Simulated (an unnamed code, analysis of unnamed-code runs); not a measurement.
# Formation energy and levels of the substitutional impurity Zn_Al in AlAs (F-43m)

Charge states of Zn_Al in AlAs (F-43m), set against the band edges. Model: a cell of 64 host atoms with 1 Al taken out and 1 Zn put in.

Program: the unnamed code. Level of theory: place-levels on PBE runs: charge-transition levels and formation energies with image-charge correction and potential alignment at the atomic sites. Results are calculated unless marked as measured.

## (1) The starting structure

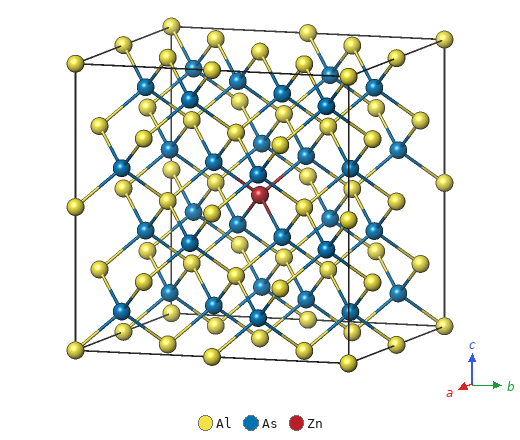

Start, viewed slightly off an axis; aluminium yellow, arsenic blue, zinc red. Bonds to atoms that aren't drawn are left out. Some periodic images of atoms are drawn too.

The cell holds 64 atoms: 31 Al, 32 As and 1 Zn. Its edges and angles: a = 11.456 Å, b = 11.456 Å, c = 11.456 Å, α = 90.0°, β = 90.0°, γ = 90.0°. It derives from AlAs (space group F-43m). Nearest the centre at fractional (0.500, 0.500, 0.500): Zn57 at 0.00 Å, As53 at 2.48 Å, As31 at 2.48 Å, As8 at 2.48 Å, As46 at 2.48 Å, Al59 at 4.05 Å, Al60 at 4.05 Å, Al58 at 4.05 Å.

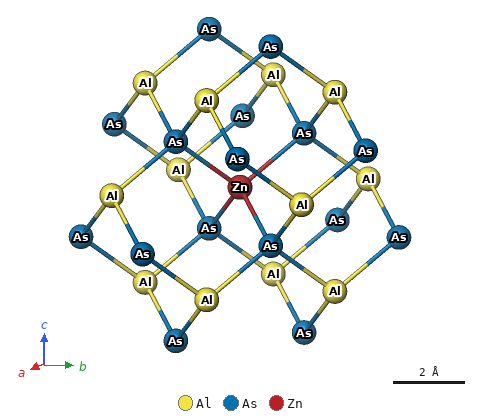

The atoms within 5 Å of the centre.

As a file:

```xyz
64
Lattice="11.4558 0.0000 0.0000 0.0000 0.0000 -11.4558 0.0000 11.4558 0.0000" Properties=species:S:1:pos:R:3 pbc="T T T"
Al    0.0000    0.0000    0.0000
Al    0.0000    2.8639   -2.8639
Al    2.8639    2.8639    0.0000
Al    2.8639    0.0000   -2.8639
As    1.4320    4.2959   -1.4320
As    1.4320    1.4320   -4.2959
As    4.2959    1.4320   -1.4320
As    4.2959    4.2959   -4.2959
Al    0.0000    5.7279    0.0000
Al    0.0000    8.5918   -2.8639
Al    2.8639    8.5918    0.0000
Al    2.8639    5.7279   -2.8639
As    1.4320   10.0238   -1.4320
As    1.4320    7.1599   -4.2959
As    4.2959    7.1599   -1.4320
As    4.2959   10.0238   -4.2959
Al    0.0000    0.0000   -5.7279
Al    0.0000    2.8639   -8.5918
Al    2.8639    2.8639   -5.7279
Al    2.8639    0.0000   -8.5918
As    1.4320    4.2959   -7.1599
As    1.4320    1.4320  -10.0238
As    4.2959    1.4320   -7.1599
As    4.2959    4.2959  -10.0238
Al    0.0000    5.7279   -5.7279
Al    0.0000    8.5918   -8.5918
Al    2.8639    8.5918   -5.7279
Al    2.8639    5.7279   -8.5918
As    1.4320   10.0238   -7.1599
As    1.4320    7.1599  -10.0238
As    4.2959    7.1599   -7.1599
As    4.2959   10.0238  -10.0238
Al    5.7279    0.0000    0.0000
Al    5.7279    2.8639   -2.8639
Al    8.5918    2.8639    0.0000
Al    8.5918    0.0000   -2.8639
As    7.1599    4.2959   -1.4320
As    7.1599    1.4320   -4.2959
As   10.0238    1.4320   -1.4320
As   10.0238    4.2959   -4.2959
Al    5.7279    5.7279    0.0000
Al    5.7279    8.5918   -2.8639
Al    8.5918    8.5918    0.0000
Al    8.5918    5.7279   -2.8639
As    7.1599   10.0238   -1.4320
As    7.1599    7.1599   -4.2959
As   10.0238    7.1599   -1.4320
As   10.0238   10.0238   -4.2959
Al    5.7279    0.0000   -5.7279
Al    5.7279    2.8639   -8.5918
Al    8.5918    2.8639   -5.7279
Al    8.5918    0.0000   -8.5918
As    7.1599    4.2959   -7.1599
As    7.1599    1.4320  -10.0238
As   10.0238    1.4320   -7.1599
As   10.0238    4.2959  -10.0238
Zn    5.7279    5.7279   -5.7279
Al    5.7279    8.5918   -8.5918
Al    8.5918    8.5918   -5.7279
Al    8.5918    5.7279   -8.5918
As    7.1599   10.0238   -7.1599
As    7.1599    7.1599  -10.0238
As   10.0238    7.1599   -7.1599
As   10.0238   10.0238  -10.0238
```

Screening for the image-charge correction: ε∞ = 9.50, ε0 = 11.56, from a response run on this crystal (DFPT, PBE) at that run's own cell.

The cell's shortest repeat is 11.5 Å.

## (2) Charge states

Levels follow from differences of total energies between charge states, each relaxed by itself.

Random displacements of about 0.05 Å break the site symmetry at the start, so that the relaxation can reach a distorted minimum if there is one. Forces are taken at the zone centre alone. The cell holds 1 electron more than the neutral one, with a uniform background that keeps it neutral on the whole.

The sampling was tested on the host first: at the k-points planned (1x1x1 Gamma-centred) its energy lies 0.061 eV an atom from the dense-mesh value, so the final energies take a denser sampling.

One state's input; the others differ in charge, spin, start and seed, and in occupations where the table says so.

The input, qm1.relax_smeared/input.yaml:

```yaml
crystal:
  lattice:
    - [5.72788361, 0.0, 0.0]
    - [0.0, 0.0, -5.72788361]
    - [0.0, 5.72788361, 0.0]
  atoms:
    - { symbol: Al, position: [0.0, 0.0, 0.0] }
    - { symbol: Al, position: [0.0, 0.5, 0.5] }
    - { symbol: Al, position: [0.5, 0.0, 0.5] }
    - { symbol: Al, position: [0.5, 0.5, 0.0] }
    - { symbol: As, position: [0.25, 0.25, 0.75] }
    - { symbol: As, position: [0.25, 0.75, 0.25] }
    - { symbol: As, position: [0.75, 0.25, 0.25] }
    - { symbol: As, position: [0.75, 0.75, 0.75] }
  supercell: [2, 2, 2]
  defects: [{ substitution: { at: 56, symbol: Zn } }]
total_charge: -1
basis:
  ecutwfc: 420
  xc_grid: 2
hamiltonian:
  xc: pbe
kpoints:
  mp_grid: { grid: [1, 1, 1] }
scf:
  occupations: { method: fermi_dirac, width: 0.01 }
  max_iter: 100
output:
  forces: true
  charged_corrections: { epsilon: 9.5, static_epsilon: 11.56 }
relax:
  f_tol: 0.01
  max_steps: 80
  random_displacement: { amplitude: 0.05, seed: 2344 }
checkpoint:
  write: "../qm1.relax_smeared.run"
  compress: false
  write_wavefunctions: true
  write_every: 100000
```

Command:

```bash
$ dft run input.yaml --threads 4 --pin off --max-ram 14131MiB --backend cpu --events-out ev --progress --plain --runs-dir out
```

The relaxed structure is kept and the sampling changed to a 2×2×2 shifted mesh.

The run of this state that the levels use, under PBE:

The input, qm1.point/input.yaml:

```yaml
crystal:
  checkpoint: "../qm1.relax_smeared.run"
  host: checkpoint
total_charge: -1
basis:
  ecutwfc: 420
  xc_grid: 2
hamiltonian:
  xc: pbe
kpoints:
  mp_grid: { grid: [2, 2, 2], shift: [0.5, 0.5, 0.5] }
scf:
  occupations: { method: fermi_dirac, width: 0.01 }
  max_iter: 100
output:
  forces: true
  eigenvalues: true
  charged_corrections:
    epsilon: 9.5
    static_epsilon: 11.56
    defect_position: [0.5, 0.5, 0.5]
  eigenstates: { localisation: true }
  populations: true
  band_densities: [{ bands: [v1, v1] }, { bands: [c1, c1] }]
  write_density: true
  write_potential: true
  volumetric_format: npy
  elf: true
checkpoint:
  read: "../qm1.relax_smeared.run"
  write: "../qm1.point.run"
  compress: false
  write_wavefunctions: false
  write_every: 100000
```

Relaxations under PBE at the zone centre alone; times on 4 threads of Arm Neoverse V2, shared host:

```
charge  moment (μB)  occupations    outcome  steps  largest displacement against the far atoms (Å)     time
     0            1  fermi-dirac  converged      9                                            0.03  3.2 min
    −1            0  fermi-dirac  converged      5                                            0.03     47 s
```

Single points under PBE at a 2×2×2 shifted mesh; times on 4 threads of Arm Neoverse V2, shared host:

```
charge  moment (μB)  occupations    outcome     time
     0            1  fermi-dirac  converged  5.1 min
    −1            0  fermi-dirac  converged  2.5 min
```

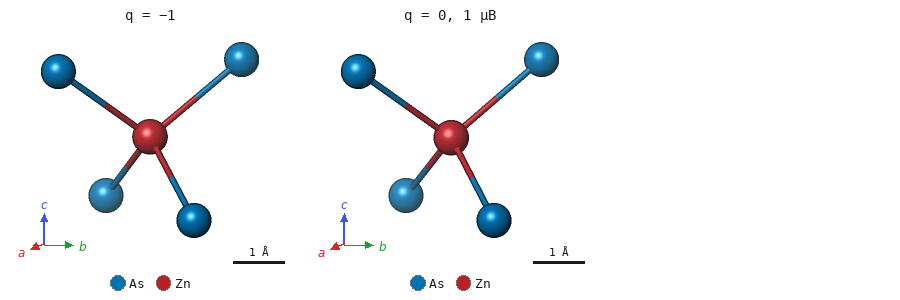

The structures near the centre after relaxation with PBE, by charge.

Distances (Å) from Zn57 to the nearest atoms after relaxation with PBE:

```
charge  moment (μB)       1.       2.       3.       4.       5.       6.
    −1            0  As 2.48  As 2.48  As 2.48  As 2.48  Al 4.03  Al 4.03
     0            1  As 2.47  As 2.47  As 2.47  As 2.52  Al 4.02  Al 4.02
```

## (3) Levels against the band edges, PBE

A charged cell interacts with its images and the background, and its potential has another zero than the host's. place-levels removes the first by a point-charge model, screened by the static dielectric constant since the ions have relaxed around the charge, and the second by comparing potentials at atoms far from the defect.

The host is a run of the defect-free crystal in the same cutoffs, grids and k-points, so that basis and sampling errors cancel in part in the differences. The host is run in a cell of 8 atoms on a matching mesh. Its band edges are searched through the zone by a band path, so the gap is smaller than, or equal to, that on the mesh. Chemical potentials are energies per atom of Al (fcc) and Zn (hcp), run with the same functional and cutoff.

The input, levels.point.yaml:

```yaml
host:
  run: host.point.run
states: [q0_M1.point.run, qm1.point.run]
geometry_from:
  q0_M1.point.run: q0_M1.relax_smeared.run
  qm1.point.run: qm1.relax_smeared.run
chemical_potentials:
  Al:
    energy: -537.508027
    dataset: <sha256 of the dataset>
  Zn:
    energy: -3319.026071
    dataset: "<sha256 of the dataset>"
epsilon: 9.5
static_epsilon: 11.56
vertical:
  - { from: qm1.point.run, to: qm1.point_neutral.run }
```

Command:

```bash
$ dft place-levels levels.point.yaml -- --threads 4 --pin off --max-ram 14131MiB
```

Numbers of over 12 decimals in the logs are rounded to 6 here.

The program printed:

```text
[... repeated set-up lines and file paths are left out, and long positions are rounded to six places ...]
(0/-1) 0.097 eV above the valence edge, 1.406 eV under the conduction edge
formation energy of charge 0: +1.319 eV with the Fermi level at the valence edge
formation energy of charge -1: +1.416 eV with the Fermi level at the valence edge
vertical -1 to 0: no energy, since no alignment is typed
  the change from vertical[0].from (qm1.point.run) to vertical[0].to (qm1.point_neutral.run): by its potential at epsilon 9.5 it stands at 0.500 0.499 0.500, with an rms radius of about 6.5 Å (3.8 3.8 3.8 Å across the planes of the cell's vectors); [...]
  edges by pbe, gap 1.504 eV; the host is sampled to repeats of 32.40 Å
  the defect's cells are sampled to repeats of 32.40 Å, like sampling
  charge 0: +0.000 eV for its dipole among its images, +0.000 omitted
  states[0] (q0_M1.point.run): levels filled in part (TS 0.008 eV): its energy is of no whole electron's
  charge -1: -175401.7895 eV with its correction of +0.129 eV, at epsilon 11.56, aligned at sites: +0.0250 eV, mean over 35 atomic sites at or beyond 5.73 Å from the defect at [0.5000, 0.5000, 0.5000], with +0.000000 for the charge's moments and without [...]
  of states[1] (qm1.point.run): it parts from the run at its places by a charge that spreads by about 3.8 Å along one vector (2 Å or more is wide), by its potential at epsilon 9.5, taken for that of held ions (one typed too small widens it), where the cell [...]
  of vertical[0].from (qm1.point.run): it parts from the run at its places by a charge that spreads by about 3.8 Å along one vector (2 Å or more is wide), by its potential at epsilon 9.5, taken for that of held ions (one typed too small widens it), where the [...]
  vertical[0].to (qm1.point_neutral.run): levels filled in part (TS 0.014 eV): its energy is of no whole electron's
```

The job ended after 0.17 s (4 threads of Arm Neoverse V2, shared host).

Levels between the charges placed, in eV above the valence top:

```
     gap (eV)  (0/−1)
PBE      1.50    0.10
```

Corrections by state:

```
charge  moment (μB)  image terms and alignment (eV)  band filling (eV)  ε used  over the lowest of its charge, as the program ranks them, band filling apart (eV)
     0          1.0                           0.000                  -       -                                                                              0.000
    −1          0.0                           0.129                  -   11.56                                                                              0.000
```

The charged structures listed were also run neutral, and place-levels reads from each pair, by the potential or the spins, how wide the charge is by which they differ; that can be the carrier of either run.

```
charge  rms radius (Å)  spread where it is widest against the cell (Å)  wide from (Å)  reading
    −1             6.5                                            3.75           1.98     wide
```

The neutral runs of these pairs need not share the spin of the lowest neutral state, and very wide values only mean spread over the cell.

From the program's caveats on the states, each cut to its opening words:

- charge −1: it parts from the run at its places by a charge that spreads by about 3.8 Å along one vector (2 Å or more is wide), by its potential at epsilon 9.5, taken for [...]

Chemical potentials of the elements' reference phases, run alike. Formation energy by charge state (elemental references; gap 1.50 eV):

```
charge  at valence top (eV)  at conduction bottom (eV)  correction included (eV)
     0                 1.32                       1.32                      0.00
    −1                 1.42                      -0.09                      0.13
```

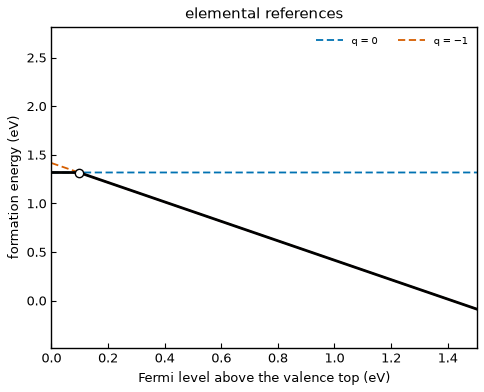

Formation energy against Fermi level; the thick line follows the lowest charge state and circles mark the transition levels.

The charge transition levels (eV, zero at the valence-band top of the host):

```
       conduction bottom  valence top
Zn_Al               1.50         0.00
```

```
        level  energy (eV)
Zn_Al  (0/−1)         0.10
```

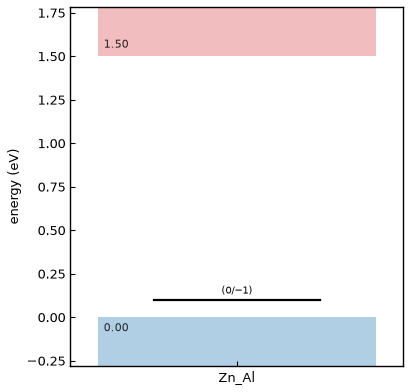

Charge transition levels. Shaded: valence and conduction bands.

## (4) Results

| Item | Value |
| --- | --- |
| gap of the host | 1.50 eV (PBE) |
| level (0/minus 1) | 0.10 eV above the valence top |
| lowest of the charges placed, just above the valence top (0.02 eV) | 0 |
| lowest of the charges placed, just below the conduction bottom (0.02 eV) | −1 |
| lowest formation energy at mid-gap of the charges run, elemental references | 0.66 eV |

What this shows: Of the charges placed (−1 and 0), the lowest changes at 0.10 eV (0/−1) above the valence top, in a gap of 1.50 eV. (0/−1) lies nearer to a band edge than the share of the finite-size correction in it (0.13 eV), and that correction holds for a localised charge alone. (0/−1) lies 0.10 eV from a band edge, less than the doubt on such levels. Charges above 0 and below −1 were not placed, so these runs say nothing of levels that involve them. States placed: 0 at 1 μB; −1 at 0 μB. Other spin states or structures, where not listed, weren't placed. Zn is taken at its element; compounds, which aren't counted here, bound the chemical potentials and would shift these formation energies. Limits: PBE makes the gap too small and tends to spread out bound carriers.

[Logs are printed without paths, hosts, clocks, repeated set-up lines and the standing remarks that a program may print on its own settings, such as how far it seeks lower states.]

[Hosts, paths, dates, database ids (printed as entryN), source tags and the programs' standing remarks are cut or masked in the printed files.]

[Where a table of states has a column of steps, it counts the stored structures, which are thinned; the runs took as many ionic steps or more.]

[A defect's name tells the site on which it was built; relaxed atoms can leave that site.]

[For some hosts the program warned that the k-mesh of the response run may be too coarse for force constants and the static dielectric constant; such warnings are not shown here.]
